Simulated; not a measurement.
# Ga₂O₃: density of states around the gap, and what it means for S

Ga₂O₃, trigonal, space group R3̄c (No. 167); a = 4.997 Å and c = 13.451 Å. Bands from the unnamed code (PBEsol, 12 × 12 × 12 k-points) were interpolated to a fine mesh. The curves assume rigid bands and one relaxation time τ for all carriers.

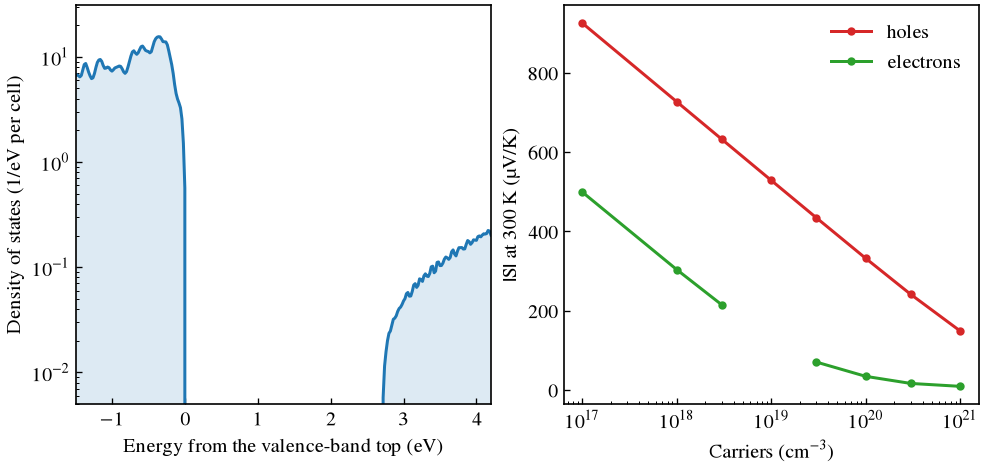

The computed gap is 2.71 eV; gaps from PBEsol are as a rule too small. Within 0.3 eV of the edges of the gap the cell has 2.2 states below and 0.0089 above, both spins counted. Where an edge holds more states, the same number of carriers leaves the Fermi level further out of the band, so |S| is larger for holes: 332 against 34 µV/K for electrons at 10²⁰ cm⁻³. Points that the mesh of k-points doesn't resolve are missing.

Measured cost of this study's runs, whether or not they are used above (unnamed code, PBEsol, Ga2O3, 10 atoms, k-mesh 6×6×6, cutoff 420 eV), all on 4 threads of Intel Xeon at 2.50GHz (Skylake/Cascade Lake), shared host:

| run | dense mesh | runs | wall time |
| --- | --- | --- | --- |
| SCF | – | 1 | 5.4 s |
| relaxation of atoms | – | 1 | 23 s |
| SCF, dense-mesh levels and bands, from a saved state | 12×12×12 | 1 | 27 s |
| SCF and states at listed k-points, from a saved state | – | 2 | 7.5 to 22 s each |

Each time is that of one step. Some steps read the files of earlier runs, which need not all be listed here.
